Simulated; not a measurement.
# Single-point calculation, with input and output: MoS2 (part 1 of 2)

The run: single-point calculation of MoS2 (6 atoms in the cell). Method and program: DFT PBEsol+U+J, scalar-relativistic, plane waves, PAW, U = 4 eV, J = 0.7 eV on Mo atom 1 d; U = 4 eV, J = 0.7 eV on Mo atom 4 d, spin-polarised.

The structure derives from an entry of the Crystallography Open Database. It belongs to a series of runs on one base structure; here: random orbitals: random, high filling. Figures and captions count atoms from 1; the log counts them from 0 in places.

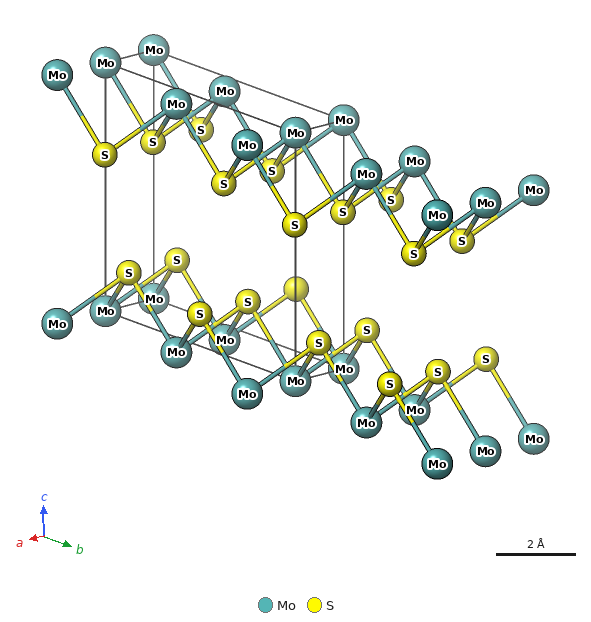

Figure 1. The structure (ball-and-stick view of the reduced cell, repeated 2 × 2 × 1, seen slightly off an axis).

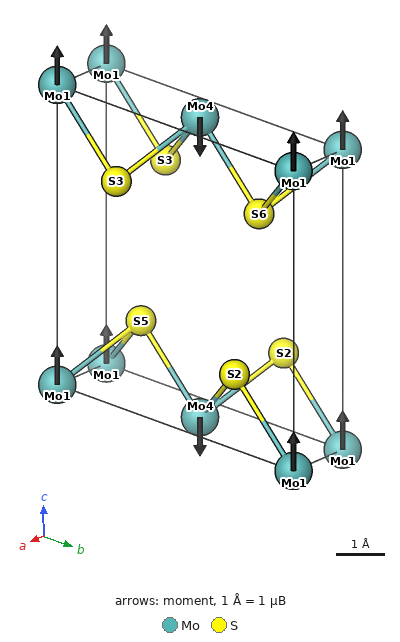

Figure 2. Magnetic moments of the sites as black arrows (ball-and-stick view of the reduced cell, seen slightly off an axis; atoms are numbered from 1 in the order of the input); small moments hardly show. The run is collinear, so the axis drawn is arbitrary. Site moments: Mo1 (0.85 μB); Mo4 (−0.85 μB). They are counted near the atoms and needn't add up to the moment of the cell.

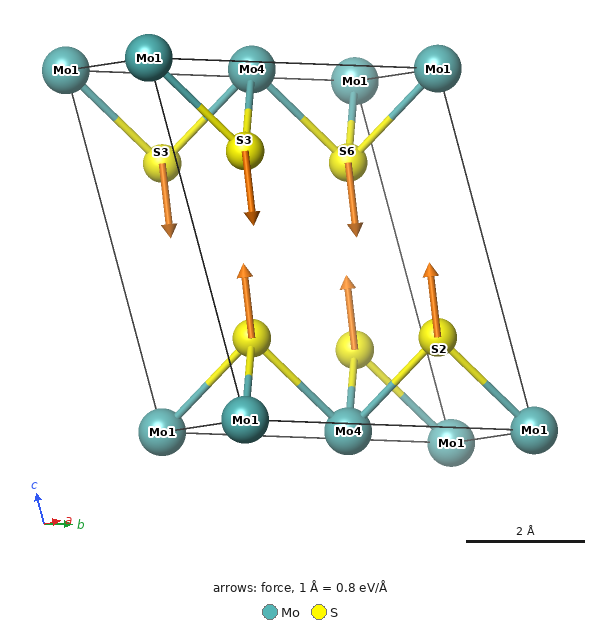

Figure 3. Forces on the atoms as orange arrows (ball-and-stick view of the reduced cell, seen at an oblique angle; atoms are numbered from 1 in the order of the input). The largest act on all 4 S atoms (1.03 eV/Å). The geometry is not a stationary point of this energy.

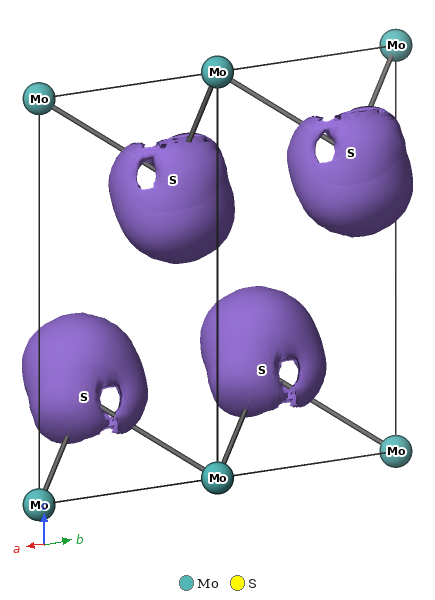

Figure 4. Isosurface of the electron localisation function at 0.8 (purple), seen along [110]. Only the valence region is drawn (cores and ρ < 0.01 e/Å³ removed). Sticks mark near contacts. The outline is the cell set on symmetry axes of the magnetic structure. Profiles from the grid: Mo–S (2.39 Å): the ELF is about 0.40 at the midpoint. Core electrons are frozen (PAW), so the fields are smoothed inside the atomic spheres.

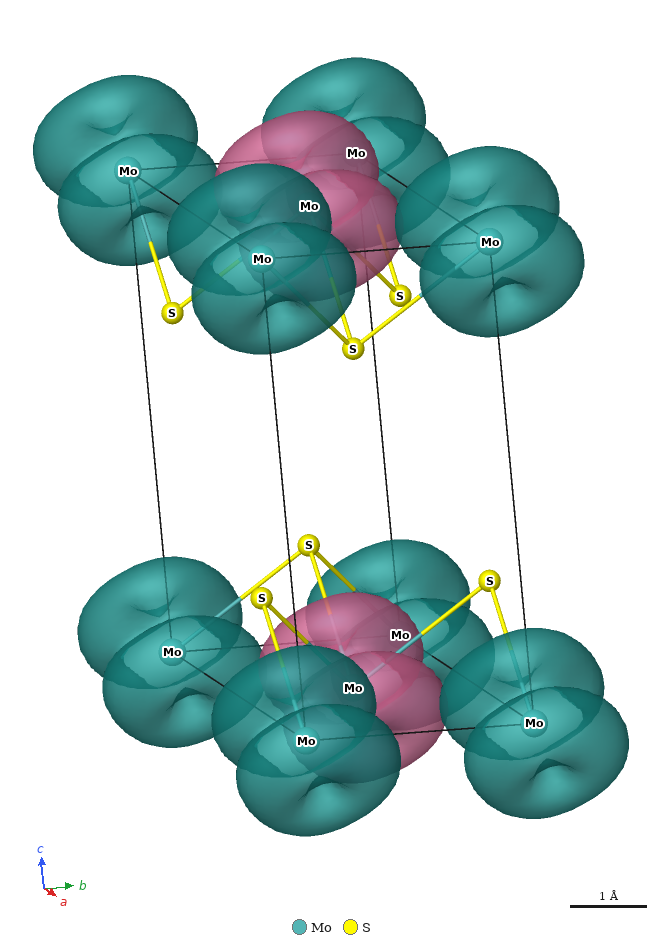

Figure 5. Isosurfaces of the spin density (up minus down) at +0.05 (teal) and −0.05 e/Å³ (pink), seen slightly off an axis. Sticks mark near contacts. The outline is the cell set on symmetry axes of the magnetic structure. The cell of the calculation (6 atoms) carries 0.0 μB net.

The input and output of the run follow.

### Input file
```yaml
crystal:
  lattice:
    - [1.58550029, 0.91538902, 6.11499825]
    - [-1.58550029, -0.91538902, 12.2299965]
    - [0.0, -3.66155608, 12.2299965]
  atoms:
    - { symbol: Mo, position: [0.0, 0.0, 0.0], spin: 2.0 }
    - { symbol: S, position: [0.75, 0.75, 0.0] }
    - { symbol: S, position: [0.25, 0.25, 0.0] }
    - { symbol: Mo, position: [0.0, 0.0, 0.5], spin: -2.0 }
    - { symbol: S, position: [0.75, 0.75, 0.5] }
    - { symbol: S, position: [0.25, 0.25, 0.5] }
basis:
  ecutwfc: 420
  ecutrho_ratio: 4
kpoints:
  mp_grid: { grid: [7, 7, 7] }
hamiltonian:
  xc: pbesol
  hubbard:
    sites:
      - { site: 0, l: d, u: 4.0, j: 0.7, starting_ns: [{ spin: up, occupation_matrix: s0up }, { spin: down, occupation_matrix: s0down }] }
      - { site: 3, l: d, u: 4.0, j: 0.7, starting_ns: [{ spin: up, occupation_matrix: s3up }, { spin: down, occupation_matrix: s3down }] }
    occupation_matrices:
      s0up:
        matrix:
          - [0.58366, -0.16252, -0.13651, 0.14944, 0.38779]
          - [-0.16252, 0.06708, 0.03692, -0.05661, -0.10737]
          - [-0.13651, 0.03692, 0.08008, 0.11381, -0.14323]
          - [0.14944, -0.05661, 0.11381, 0.89238, -0.17096]
          - [0.38779, -0.10737, -0.14323, -0.17096, 0.3768]
      s0down:
        matrix:
          - [0.02, 0.0, 0.0, 0.0, 0.0]
          - [0.0, 0.02, 0.0, 0.0, 0.0]
          - [0.0, 0.0, 0.02, 0.0, 0.0]
          - [0.0, 0.0, 0.0, 0.02, 0.0]
          - [0.0, 0.0, 0.0, 0.0, 0.02]
      s3up:
        matrix:
          - [0.02, 0.0, 0.0, 0.0, 0.0]
          - [0.0, 0.02, 0.0, 0.0, 0.0]
          - [0.0, 0.0, 0.02, 0.0, 0.0]
          - [0.0, 0.0, 0.0, 0.02, 0.0]
          - [0.0, 0.0, 0.0, 0.0, 0.02]
      s3down:
        matrix:
          - [0.58366, -0.16252, -0.13651, 0.14944, 0.38779]
          - [-0.16252, 0.06708, 0.03692, -0.05661, -0.10737]
          - [-0.13651, 0.03692, 0.08008, 0.11381, -0.14323]
          - [0.14944, -0.05661, 0.11381, 0.89238, -0.17096]
          - [0.38779, -0.10737, -0.14323, -0.17096, 0.3768]
    ns_hold: until_converged
scf:
  occupations: { method: gaussian, width: 0.05 }
  lower_state_search: "off"
  max_iter: 150
output:
  forces: true
  stress: true
  eigenvalues: true
  populations: true
  hubbard: { sites: [{ site: 0, l: d }, { site: 3, l: d }] }
  write_density: true
  write_potential: true
  elf: true
  volumetric_format: npy
magnetization:
  spin_polarized: true
```

Command:
```bash
dft run input.yaml --threads 4 --pin off --max-ram 6144MiB --backend cpu --events-out ev --progress --plain --runs-dir out
```

### What the program printed
```
Warning: crystal.symmetry: narrowed to the stabiliser of the occupation matrices — unitary ops 4 → 2, anti-unitary 4 → 2; lowered by the specified shells (site 0, l: d), (site 3, l: d); largest admitted image defect 4.4e-16, smallest excluded 2.4e-1 — at a splitting's scale: the group the occupation matrices' own texture admits
basis.fft_grid_basis auto: the FFT boxes are laid along the combinations [[1, 0, 0], [-2, 1, 0], [0, -1, 1]] of the cell's own vectors, 6.383, 5.492 and 3.171 Å long. The dense box has 45×40×24 points. Along the cell's own vectors, as sized, it would have 45×90×90, 8.44 times as many. basis.fft_grid_basis: typed keeps the cell's own vectors: state it where this run's energies or levels are differenced outside the engine with another run's, or held beside a run that keeps those vectors. Those combinations have planes normal to reciprocal vector 3, as the cell's own vectors have. Each planar average written beside output.write_density, output.write_potential has a row for each plane of the box: 24. The volumetric files lie along those combinations, not along the cell's own vectors: a cube or XSF file states them, and fields.json those of NumPy files.
Mo: projections on atomic orbitals take those of the free atom [Ar 3d10] 4s2 4p6 4d5 5s1, of charge +0.00 (hamiltonian.pseudopotentials.projection_atoms); the dataset's partial waves leave at most 6.0e-6 of an orbital's norm unspanned inside its sphere
S: projections on atomic orbitals take those of the free atom [Ne] 3s2 3p4, of charge +0.00 (hamiltonian.pseudopotentials.projection_atoms); the dataset's partial waves leave at most 1.6e-7 of an orbital's norm unspanned inside its sphere
Engine: dft, aarch64-unknown-linux-gnu
Pseudopotentials: kind: paw
Pseudopotential: Mo, paw, valence charge 14, recommended cutoff 420 eV (normal), Mo.paw
Pseudopotential: S, paw, valence charge 6, recommended cutoff 420 eV (normal), S.paw
Functional definition: PBEsol
  exchange = pbesol_x
  correlation = pbesol_c
Crystal: 6 atoms, lattice volume = 106.500 Å³
Basis set: ecut = 420 eV, 2069 PW (Γ), FFT grids on a1, −2a1+a2, −a2+a3, exchange–correlation on 90×80×48 points (8 copies of the dense FFT grid, shifted against one another)
Bands: 34, of which v1, the nominal top of the filled ones, is band 26 counted from 1 (25 counted from 0)
Symmetry: 2 space group operations
k-points: 172 of 343
Non-local potential: Mo, projectors of the file, l = 0: 3, l = 1: 2, l = 2: 2, l = 3: 1
Non-local potential: S, projectors of the file, l = 0: 2, l = 1: 2, l = 2: 2
PAW form: soft (Blöchl's): semilocal exchange-correlation on the pseudo side does not see the compensation charge
PAW frozen core: Mo, regenerated for the run's functional, and the local potential with it (the file was generated under x = pbe(κ = 0.804, μ = 0.2195149727645171), c = pbe(β = 0.06672455060314922))
PAW frozen core: S, regenerated for the run's functional, and the local potential with it (the file was generated under x = pbe(κ = 0.804, μ = 0.2195149727645171), c = pbe(β = 0.06672455060314922))
PAW one-centre angular grid: Mo, 590 points (default); XC on 64 Gauss nodes
PAW one-centre angular grid: S, 110 points (default); XC on 64 Gauss nodes
Initial density: superposition of atomic densities (chi_scale 0.1, normalization cell)
Starting moments: Σ|m| = 4 μB on 2 of 6 sites
Initial wavefunctions: pseudopotential atomic-orbital guess
Functional: x = pbesol(κ = 0.804, μ = 0.12345679012345678), c = pbesol(β = 0.046)
```

Cost: the run behind this (6 atoms in its input) took 61 s on 4 threads of Arm Neoverse V1, with a peak memory of 1.3 GiB. The host was shared with other jobs. The program was a development build.
